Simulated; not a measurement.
# BaBr2 (Pnma): Sb_Ba, q = 0

Aim: the structure, spin and electronic states of Sb_Ba in BaBr2 (Pnma) with charge 0. The model is a cell of 72 host atoms with 1 Ba taken out and 1 Sb put in.

Main program and level: unnamed code; plane-wave PAW DFT, PBEsol; relaxation and single points of a defect supercell.

### 1. The starting structure

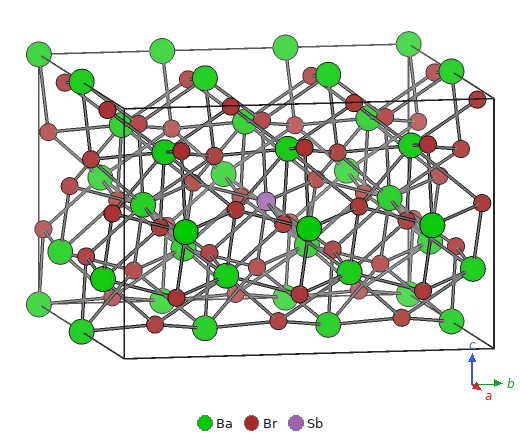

The cell as given, slightly off an axis (barium green, bromine red, antimony purple). Some periodic images of atoms are drawn too.

The cell holds 72 atoms: 23 Ba, 48 Br and 1 Sb. Cell: a = 16.302 Å, b = 14.718 Å, c = 9.828 Å, α = 90.0°, β = 90.0°, γ = 90.0°. It derives from BaBr2 (space group Pnma). Nearest the centre at fractional (0.374, 0.417, 0.618): Sb15 at 0.00 Å, Br22 at 3.18 Å, Br23 at 3.20 Å, Br11 at 3.20 Å, Br60 at 3.26 Å, Br19 at 3.34 Å, Br8 at 3.36 Å, Br20 at 3.36 Å.

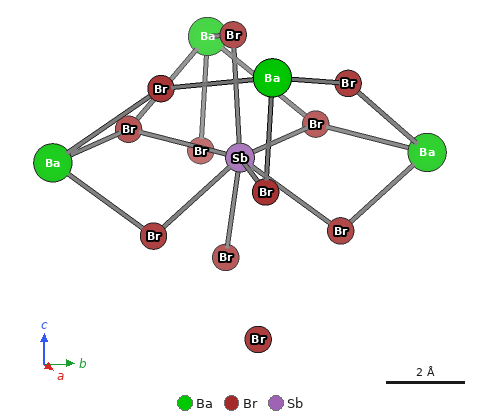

The atoms within 5 Å of the centre. Bonds to atoms that aren't drawn are left out.

The host's dielectric constants go in as inputs: (3.83, 3.85, 3.88) for the electrons alone, (11.30, 10.17, 11.19) with the ions, from a response run on this crystal (DFPT, PBEsol) at that run's own cell.

The cell's shortest repeat is 9.8 Å.

Spin is on, and the cell's moment is fixed at 1 μB.

### 2. Relaxing the atoms, PBEsol

Each atom starts 0.05 Å or so off its site in a random direction: a symmetric start keeps its symmetry, and would miss off-centre moves and Jahn–Teller distortions. Forces are taken at one point at (¼, ¼, ¼). The electron count is odd, so at least one spin is unpaired; this run locks the moment at 1 μB.

The input, q0_M1.relax/input.yaml:

```yaml
crystal:
  lattice:
    - [16.3017604, 0.0, 0.0]
    - [0.0, 14.71759611, 0.0]
    - [0.0, 0.0, 9.8277446]
  atoms:
    - { symbol: Ba, position: [0.12374209, 0.08333333, 0.88239027] }
    - { symbol: Ba, position: [0.37625791, 0.25, 0.11760973] }
    - { symbol: Ba, position: [0.37374209, 0.08333333, 0.61760973] }
    - { symbol: Ba, position: [0.12625791, 0.25, 0.38239027] }
    - { symbol: Br, position: [0.01393874, 0.08333333, 0.16917777] }
    - { symbol: Br, position: [0.48606126, 0.25, 0.83082223] }
    - { symbol: Br, position: [0.26393874, 0.08333333, 0.33082223] }
    - { symbol: Br, position: [0.23606126, 0.25, 0.66917777] }
    - { symbol: Br, position: [0.17851217, 0.25, 0.07022943] }
    - { symbol: Br, position: [0.32148783, 0.08333333, 0.92977057] }
    - { symbol: Br, position: [0.42851217, 0.25, 0.42977057] }
    - { symbol: Br, position: [0.07148783, 0.08333333, 0.57022943] }
    - { symbol: Ba, position: [0.12374209, 0.41666667, 0.88239027] }
    - { symbol: Ba, position: [0.37625791, 0.58333333, 0.11760973] }
    - { symbol: Sb, position: [0.37374209, 0.41666667, 0.61760973] }
    - { symbol: Ba, position: [0.12625791, 0.58333333, 0.38239027] }
    - { symbol: Br, position: [0.01393874, 0.41666667, 0.16917777] }
    - { symbol: Br, position: [0.48606126, 0.58333333, 0.83082223] }
    - { symbol: Br, position: [0.26393874, 0.41666667, 0.33082223] }
    - { symbol: Br, position: [0.23606126, 0.58333333, 0.66917777] }
    - { symbol: Br, position: [0.17851217, 0.58333333, 0.07022943] }
    - { symbol: Br, position: [0.32148783, 0.41666667, 0.92977057] }
    - { symbol: Br, position: [0.42851217, 0.58333333, 0.42977057] }
    - { symbol: Br, position: [0.07148783, 0.41666667, 0.57022943] }
    - { symbol: Ba, position: [0.12374209, 0.75, 0.88239027] }
    - { symbol: Ba, position: [0.37625791, 0.91666667, 0.11760973] }
    - { symbol: Ba, position: [0.37374209, 0.75, 0.61760973] }
    - { symbol: Ba, position: [0.12625791, 0.91666667, 0.38239027] }
    - { symbol: Br, position: [0.01393874, 0.75, 0.16917777] }
    - { symbol: Br, position: [0.48606126, 0.91666667, 0.83082223] }
    - { symbol: Br, position: [0.26393874, 0.75, 0.33082223] }
    - { symbol: Br, position: [0.23606126, 0.91666667, 0.66917777] }
    - { symbol: Br, position: [0.17851217, 0.91666667, 0.07022943] }
    - { symbol: Br, position: [0.32148783, 0.75, 0.92977057] }
    - { symbol: Br, position: [0.42851217, 0.91666667, 0.42977057] }
    - { symbol: Br, position: [0.07148783, 0.75, 0.57022943] }
    - { symbol: Ba, position: [0.62374209, 0.08333333, 0.88239027] }
    - { symbol: Ba, position: [0.87625791, 0.25, 0.11760973] }
    - { symbol: Ba, position: [0.87374209, 0.08333333, 0.61760973] }
    - { symbol: Ba, position: [0.62625791, 0.25, 0.38239027] }
    - { symbol: Br, position: [0.51393874, 0.08333333, 0.16917777] }
    - { symbol: Br, position: [0.98606126, 0.25, 0.83082223] }
    - { symbol: Br, position: [0.76393874, 0.08333333, 0.33082223] }
    - { symbol: Br, position: [0.73606126, 0.25, 0.66917777] }
    - { symbol: Br, position: [0.67851217, 0.25, 0.07022943] }
    - { symbol: Br, position: [0.82148783, 0.08333333, 0.92977057] }
    - { symbol: Br, position: [0.92851217, 0.25, 0.42977057] }
    - { symbol: Br, position: [0.57148783, 0.08333333, 0.57022943] }
    - { symbol: Ba, position: [0.62374209, 0.41666667, 0.88239027] }
    - { symbol: Ba, position: [0.87625791, 0.58333333, 0.11760973] }
    - { symbol: Ba, position: [0.87374209, 0.41666667, 0.61760973] }
    - { symbol: Ba, position: [0.62625791, 0.58333333, 0.38239027] }
    - { symbol: Br, position: [0.51393874, 0.41666667, 0.16917777] }
    - { symbol: Br, position: [0.98606126, 0.58333333, 0.83082223] }
    - { symbol: Br, position: [0.76393874, 0.41666667, 0.33082223] }
    - { symbol: Br, position: [0.73606126, 0.58333333, 0.66917777] }
    - { symbol: Br, position: [0.67851217, 0.58333333, 0.07022943] }
    - { symbol: Br, position: [0.82148783, 0.41666667, 0.92977057] }
    - { symbol: Br, position: [0.92851217, 0.58333333, 0.42977057] }
    - { symbol: Br, position: [0.57148783, 0.41666667, 0.57022943] }
    - { symbol: Ba, position: [0.62374209, 0.75, 0.88239027] }
    - { symbol: Ba, position: [0.87625791, 0.91666667, 0.11760973] }
    - { symbol: Ba, position: [0.87374209, 0.75, 0.61760973] }
    - { symbol: Ba, position: [0.62625791, 0.91666667, 0.38239027] }
    - { symbol: Br, position: [0.51393874, 0.75, 0.16917777] }
    - { symbol: Br, position: [0.98606126, 0.91666667, 0.83082223] }
    - { symbol: Br, position: [0.76393874, 0.75, 0.33082223] }
    - { symbol: Br, position: [0.73606126, 0.91666667, 0.66917777] }
    - { symbol: Br, position: [0.67851217, 0.91666667, 0.07022943] }
    - { symbol: Br, position: [0.82148783, 0.75, 0.92977057] }
    - { symbol: Br, position: [0.92851217, 0.91666667, 0.42977057] }
    - { symbol: Br, position: [0.57148783, 0.75, 0.57022943] }
  host:
    repeats: [2, 3, 1]
    atoms:
      - { symbol: Ba, position: [0.24748418, 0.25, 0.88239027] }
      - { symbol: Ba, position: [0.75251582, 0.75, 0.11760973] }
      # ... 10 more atoms of the perfect host
basis:
  ecutwfc: 420
  xc_grid: 2
hamiltonian:
  xc: pbesol
  pseudopotentials: { kind: paw, paw: { folder: soft_1 }, xc_functional: pbe }
kpoints:
  mp_grid: { grid: [1, 1, 1], shift: [0.25, 0.25, 0.25] }
magnetization:
  spin_polarized: true
  initial_magnetization: 1
  spin_locking: { lock_magnetization: hard }
scf:
  occupations: { method: fixed }
  max_iter: 60
output:
  forces: true
  charged_corrections:
    epsilon: [3.83, 3.85, 3.88]
    static_epsilon: [11.3, 10.17, 11.19]
    defect_position: [0.373742, 0.416667, 0.61761]
relax:
  f_tol: 0.02
  max_steps: 80
  random_displacement: { amplitude: 0.05, seed: 8274 }
checkpoint:
  write: "../q0_M1.relax.run"
  compress: false
  write_wavefunctions: true
  write_every: 100000
```

The run is started by

```console
> dft run input.yaml --threads 4 --pin off --max-ram 15073MiB --backend cpu --events-out ev --progress --plain --runs-dir out
```

Numbers of over 12 decimals in the logs are rounded to 6 here.

What it wrote:

```text
[... repeated set-up lines and file paths are left out, and long positions are rounded to six places ...]
Engine: dft, aarch64-unknown-linux-gnu
Pseudopotentials: kind: paw
Pseudopotential: Ba, paw, valence charge 10, recommended cutoff 420 eV (normal), soft_1/Ba.paw
Pseudopotential: Br, paw, valence charge 7, recommended cutoff 420 eV (normal), soft_1/Br.paw
Pseudopotential: Sb, paw, valence charge 15, recommended cutoff 420 eV (normal), soft_1/Sb.paw
Functional definition: PBEsol
  exchange = pbesol_x
  correlation = pbesol_c
Crystal: 72 atoms, lattice volume = 2357.899 Å³
Basis set: ecut = 420 eV, 46151 PW (Γ), exchange–correlation on 240×200×144 points (8 copies of the dense FFT grid, shifted against one another)
Bands: 363, of which v1, the nominal top of the filled ones, is band 291 counted from 1 (290 counted from 0)
Symmetry: 1 space group operations
k-points: 1
Non-local potential: Ba, projectors of the file, l = 0: 3, l = 1: 2, l = 2: 2, l = 3: 2
Non-local potential: Br, projectors of the file, l = 0: 2, l = 1: 2, l = 2: 2
Non-local potential: Sb, projectors of the file, l = 0: 2, l = 1: 2, l = 2: 2, l = 3: 1
PAW form: soft (Blöchl's): semilocal exchange-correlation on the pseudo side does not see the compensation charge
PAW frozen core: Ba, regenerated for the run's functional, and the local potential with it (the file was generated under x = pbe(κ = 0.804, μ = 0.219515), c = pbe(β = 0.066725))
PAW frozen core: Br, regenerated for the run's functional, and the local potential with it (the file was generated under x = pbe(κ = 0.804, μ = 0.219515), c = pbe(β = 0.066725))
PAW frozen core: Sb, regenerated for the run's functional, and the local potential with it (the file was generated under x = pbe(κ = 0.804, μ = 0.219515), c = pbe(β = 0.066725))
PAW one-centre angular grid: Ba, 194 points (default); XC on 64 Gauss nodes
PAW one-centre angular grid: Br, 110 points (default); XC on 64 Gauss nodes
PAW one-centre angular grid: Sb, 590 points (default); XC on 64 Gauss nodes
Initial density: superposition of atomic densities (chi_scale 0.1, normalization cell, long waves kept (reshape's long-wave potential 0.51 eV rms))
Starting moments: Σ|m| = 1 μB on 72 of 72 sites
Initial wavefunctions: pseudopotential atomic-orbital guess
Functional: x = pbesol(κ = 0.804, μ = 0.123457), c = pbesol(β = 0.046)
SCF iter   1: F=—  HF=-272796.589012 eV  |F-HF|=—  |Δ(HF+E_count)|=         —  Δρ=1.87e-2 (↑1.87e-2 ↓1.84e-2)  dr2=1.35e2  dr2_m=6.97e-3  M=1.000 μB ∫|m|=1.005 μB  β_m=0.30  ethr=3.10e-3  ⟨swp⟩=6.5  Hψ=2565  notcnv=0  defer=135
preconditioner: auto → Resta (q_TF=auto, 2.160 Å⁻¹)  ε∞=6.4  [insulator: Δε(μ)=0.269 eV  Ē_g=5.603 eV  n_scr=410 (ndim 8)  ℏωp=13.0 eV  f_vac=0.000  ε∞_Penn≈6.4]
spin=Collinear: Resta preconditioning applied to the charge; magnetization (m = ρ↑ − ρ↓) channel mixes plain (no charge-response kernel on spin).
SCF iter   2: F=—  HF=-272774.792411 eV  |F-HF|=—  |Δ(HF+E_count)|=    2.18e1  Δρ=1.18e-2 (↑1.18e-2 ↓1.17e-2)  dr2=5.92e1  dr2_m=2.53e-3  M=1.000 μB ∫|m|=1.007 μB  β_m=0.57  ethr=3.10e-3  ⟨swp⟩=3.0  Hψ=1088  notcnv=0  defer=138
SCF iter   3: F=—  HF=-272758.231981 eV  |F-HF|=—  |Δ(HF+E_count)|=    1.66e1  Δρ=4.58e-3 (↑4.58e-3 ↓3.24e-3)  dr2=3.24e0  dr2_m=7.52e-2  M=1.000 μB ∫|m|=1.158 μB  β_m=0.65  ethr=3.10e-3  ⟨swp⟩=4.0  Hψ=1225  notcnv=0  defer=140
SCF iter   4: F=—  HF=-272757.600420 eV  |F-HF|=—  |Δ(HF+E_count)|=   6.32e-1  Δρ=2.28e-3 (↑2.28e-3 ↓1.73e-3)  dr2=6.77e-1  dr2_m=1.72e-2  M=1.000 μB ∫|m|=1.109 μB  β_m=0.82  ethr=5.58e-4  ⟨swp⟩=3.0  Hψ=1367  notcnv=0  defer=140
SCF iter   5: F=—  HF=-272757.509723 eV  |F-HF|=—  |Δ(HF+E_count)|=   9.07e-2  Δρ=6.25e-4 (↑6.25e-4 ↓5.10e-4)  dr2=4.09e-2  dr2_m=1.93e-3  M=1.000 μB ∫|m|=1.092 μB  β_m=0.86  ethr=1.17e-4  ⟨swp⟩=3.5  Hψ=1416  notcnv=0  defer=141
SCF iter   6: F=—  HF=-272757.517476 eV  |F-HF|=—  |Δ(HF+E_count)|=   7.75e-3  Δρ=3.02e-4 (↑3.02e-4 ↓1.82e-4)  dr2=1.04e-2  dr2_m=3.76e-4  M=1.000 μB ∫|m|=1.081 μB  β_m=0.93  ethr=7.04e-6  ⟨swp⟩=2.5  Hψ=1176  notcnv=0  defer=141
SCF iter   7: F=—  HF=-272757.518526 eV  |F-HF|=—  |Δ(HF+E_count)|=   1.05e-3  Δρ=6.85e-5 (↑6.85e-5 ↓4.76e-5)  dr2=5.75e-4  dr2_m=1.09e-5  M=1.000 μB ∫|m|=1.071 μB  β_m=0.96  ethr=1.79e-6  ⟨swp⟩=3.0  Hψ=1324  notcnv=0  defer=141
SCF iter   8: F=—  HF=-272757.517923 eV  |F-HF|=—  |Δ(HF+E_count)|=   6.03e-4  Δρ=1.56e-5 (↑1.56e-5 ↓1.21e-5)  dr2=3.72e-5  dr2_m=4.30e-7  M=1.000 μB ∫|m|=1.070 μB  β_m=0.98  ethr=9.90e-8  ⟨swp⟩=2.5  Hψ=1333  notcnv=0  defer=141
SCF iter   9: F=-272757.517935 eV  HF=-272757.517935 eV  |F-HF|=7.08e-8  |Δ(HF+E_count)|=   1.14e-5  Δρ=3.30e-6 (↑3.30e-6 ↓3.18e-6)  dr2=1.90e-6  dr2_m=1.37e-8  M=1.000 μB ∫|m|=1.070 μB  ethr=1.72e-9  ⟨swp⟩=4.5  Hψ=2185  notcnv=0
SCF 1 converged in 9 iterations: F = -272757.517935 eV  dr2 = 1.90e-6
  greatest PAW one-centre occupation: 0.997 electrons in one spin orbital (limit 2), on the Sb atom at site 14 (counted from 0), in its partial waves of l = 2
relax step   1: F+E_penalty+E_count = -272757.51793481 eV  Δ(F+E_penalty+E_count) = +0.000e0 eV  max|allowed force component| = 6.923e-1 eV/Å  Δτ_max = 0.0000 Å  (9 SCF iters, dr2 threshold 1.00e-5 eV, accepted)
[... the SCF cycles and remarks between the steps are left out from here to the last step ...]
relax step   2: F+E_penalty+E_count = -272758.12042862 eV  Δ(F+E_penalty+E_count) = -6.025e-1 eV  max|allowed force component| = 3.822e-1 eV/Å  Δτ_max = 0.1956 Å  (5 SCF iters, dr2 threshold 3.00e-5 eV, accepted)
relax step   3: F+E_penalty+E_count = -272758.29927323 eV  Δ(F+E_penalty+E_count) = -1.788e-1 eV  max|allowed force component| = 1.924e-1 eV/Å  Δτ_max = 0.1950 Å  (6 SCF iters, dr2 threshold 9.13e-6 eV, accepted)
relax step   4: F+E_penalty+E_count = -272758.34923352 eV  Δ(F+E_penalty+E_count) = -4.996e-2 eV  max|allowed force component| = 9.514e-2 eV/Å  Δτ_max = 0.1187 Å  (6 SCF iters, dr2 threshold 9.39e-6 eV, accepted)
relax step   5: F+E_penalty+E_count = -272758.37477797 eV  Δ(F+E_penalty+E_count) = -2.554e-2 eV  max|allowed force component| = 4.555e-2 eV/Å  Δτ_max = 0.1558 Å  (6 SCF iters, dr2 threshold 2.21e-6 eV, accepted)
relax step   6: F+E_penalty+E_count = -272758.38103200 eV  Δ(F+E_penalty+E_count) = -6.254e-3 eV  max|allowed force component| = 4.186e-2 eV/Å  Δτ_max = 0.0596 Å  (6 SCF iters, dr2 threshold 4.76e-7 eV, accepted)
relax step   7: F+E_penalty+E_count = -272758.38638185 eV  Δ(F+E_penalty+E_count) = -5.350e-3 eV  max|allowed force component| = 6.226e-2 eV/Å  Δτ_max = 0.1182 Å  (7 SCF iters, dr2 threshold 4.02e-7 eV, accepted)
relax step   8: F+E_penalty+E_count = -272758.39035816 eV  Δ(F+E_penalty+E_count) = -3.976e-3 eV  max|allowed force component| = 1.930e-2 eV/Å  Δτ_max = 0.0223 Å  (5 SCF iters, dr2 threshold 3.28e-6 eV, accepted)
iter 1 solved again at ethr=3.52e-11 eV; its pass at ethr=3.10e-3 eV (dr2=2.04e-7 eV) is discarded
SCF iter   1: F=—  HF=-272758.390358 eV  |F-HF|=—  |Δ(HF+E_count)|=         —  Δρ=1.28e-6 (↑1.28e-6 ↓1.27e-6)  dr2=2.05e-7  dr2_m=1.83e-9  M=1.000 μB ∫|m|=1.066 μB  β_m=0.30  ethr=3.52e-11  ⟨swp⟩=1.0  Hψ=1770  notcnv=0  defer=137
SCF iter   2: F=—  HF=-272758.390358 eV  |F-HF|=—  |Δ(HF+E_count)|=   4.47e-8  Δρ=9.50e-7 (↑9.50e-7 ↓9.49e-7)  dr2=1.11e-7  dr2_m=9.26e-10  M=1.000 μB ∫|m|=1.066 μB  β_m=0.65  ethr=3.52e-11  ⟨swp⟩=2.0  Hψ=738  notcnv=0  defer=137
SCF iter   3: F=-272758.390358 eV  HF=-272758.390358 eV  |F-HF|=5.36e-9  |Δ(HF+E_count)|=   8.88e-8  Δρ=2.06e-7 (↑2.06e-7 ↓2.02e-7)  dr2=6.91e-9  dr2_m=2.04e-11  M=1.000 μB ∫|m|=1.066 μB  ethr=1.72e-11  ⟨swp⟩=4.0  Hψ=2045  notcnv=0
SCF 9 converged in 3 iterations: F = -272758.390358 eV  dr2 = 6.91e-9
relax step   9: F+E_penalty+E_count = -272758.39035822 eV  Δ(F+E_penalty+E_count) = -5.850e-8 eV  max|allowed force component| = 1.930e-2 eV/Å  Δτ_max = 0.0000 Å  (3 SCF iters, accepted)
NSCF: frozen V_eff on 1 k-points
the band table was solved once a step of the walk had ended and its energy, with any forces and stress, was formed, with the checks that follow a solve (3415 applications of the Hamiltonian). They found nothing against the state; [...]
SCF converged after 3 iterations
Magnetization: 1.0000 μB (291.0000 up, 290.0000 down)
Absolute magnetization: 1.0636 μB (∫|ρ↑−ρ↓|, with the PAW one-centre terms)
Spin contamination: 0.0024 ħ² per cell (⟨S²⟩ above its minimum at these occupations)
Per-site moments (μB) at R_I (Å): [(0.000991914, 1.301080), (0.00162517, 1.330272), (0.000481623, 1.311970), [... 69 left out ...]
Free energy (F): -272758.390358 eV
Harris-Foulkes:  -272758.390358 eV  (|F-HF|=5.36e-9)
Internal energy: -272758.390358 eV  (E = F + TS)
E sigma→0 (E₀):  -272758.390358 eV
Fermi energy:    6.463245 (↑ 6.463245, ↓ 4.453876) eV
--- Per-component energies (eV) ---
  E_band       = -2017.400687
  E_kinetic    = 10169.762318
  E_local      = -17710.200442  (includes V_loc(G=0)·N_el)
  E_nonlocal   = 5048.556924
  E_hartree    = 5188.361990
  E_xc         = -14003.420273
  E_vxc        = -8310.163071  (∫ρ·V_xc dr)
  E_paw        = -230906.846993  (= ΣΔE_a)
  E_vpaw       = -1592.080257  (= ΣTr[D̂ρ^β])
  E_aug_tail   = 0.000017  (compensation charges beyond the density's cutoff)
  E_ewald      = -30552.847822
  E_core_change = 8.243921  (= ΣΔE_core)
  E_smearing   = -0.000000  (= −TS)
  E_closure    = 0.000000  (closes the sum)
  Σ components = -272758.390358   (vs F -272758.390358, Δ=0.00e0)
--- Forces (eV/Å), atoms counted from 1 ---
  atom   1  Ba    -0.00490989    -0.00495308    -0.00813434
  atom   2  Ba     0.00797957    -0.01391611    -0.00237595
  [... 3 atoms left out ...]
  atom   6  Br     0.00436888    -0.00192489     0.00142453
  [... 1 atom left out ...]
  atom   8  Br    -0.00531221     0.00621123     0.00197368
  [... 2 atoms left out ...]
  atom  11  Br    -0.00464063     0.00808595    -0.00321243
  [... 3 atoms left out ...]
  atom  15  Sb     0.00409921    -0.00252617     0.00354347
  [... 2 atoms left out ...]
  atom  18  Br     0.00322414     0.00201410    -0.00043337
  atom  19  Br     0.00318515     0.00071257    -0.00774493
  atom  20  Br    -0.00335987    -0.00772552     0.00253368
  [... 1 atom left out ...]
  atom  22  Br     0.00479754    -0.00009678    -0.00052261
  atom  23  Br    -0.00332146    -0.00600269    -0.00503565
  [... 36 atoms left out ...]
  atom  60  Br     0.00516156    -0.00162827    -0.00263645
  [... 12 atoms left out ...]
  max |Σ_I F_I| component: 6.52e-5 eV/Å
--- Band table (eV) ---
  k-point 0 ↑: bands = ["-23.6006", "-23.6001", "-23.4297", "-23.4295", [... 355 left out ...] "10.6761", "10.6878", "10.7200", "10.7267"]
  k-point 0 ↓: bands = ["-23.5723", "-23.5717", "-23.3106", "-23.3086", [... 355 left out ...] "10.6800", "10.6918", "10.7248", "10.7316"]
--- Relaxed structure (9 steps of the walk, 9 accepted, 0 SCFs on fresh bases) ---
  F+E_penalty+E_count = -272758.39035822 eV   max|allowed force component| = 1.930e-2 eV/Å
  atoms:
    - { symbol: Ba, position: [0.121985, 0.079134, 0.885592] }
    - { symbol: Ba, position: [0.374194, 0.253609, 0.114713] }
    [... 3 atoms left out ...]
    - { symbol: Br, position: [0.489043, 0.241142, 0.839612] }
    [... 1 atom left out ...]
    - { symbol: Br, position: [0.240943, 0.259984, 0.659688] }
    [... 2 atoms left out ...]
    - { symbol: Br, position: [0.422924, 0.271728, 0.442189] }
    [... 3 atoms left out ...]
    - { symbol: Sb, position: [0.352167, 0.416190, 0.593475] }
    [... 2 atoms left out ...]
    - { symbol: Br, position: [0.489177, 0.592457, 0.840034] }
    - { symbol: Br, position: [0.258510, 0.416640, 0.293681] }
    - { symbol: Br, position: [0.240115, 0.574280, 0.660163] }
    [... 1 atom left out ...]
    - { symbol: Br, position: [0.325276, 0.417058, 0.910416] }
    - { symbol: Br, position: [0.422950, 0.561648, 0.442569] }
    [... 36 atoms left out ...]
    - { symbol: Br, position: [0.581570, 0.416654, 0.570076] }
    [... 12 atoms left out ...]
```

Run time: 10 min. Hardware: 4 threads of Arm Neoverse V2, shared host; peak memory 8.1 GiB.

(Continued in part 2 of 2.)

[Logs are printed without paths, hosts, clocks, repeated set-up lines and the standing remarks that a program may print on its own settings, such as how far it seeks lower states.]

[Hosts, paths, dates, database ids (printed as entryN), source tags and the programs' standing remarks are cut or masked in the printed files.]

[A defect's name tells the site on which it was built; relaxed atoms can leave that site.]

[For some hosts the program warned that the k-mesh of the response run may be too coarse for force constants and the static dielectric constant; such warnings are not shown here.]
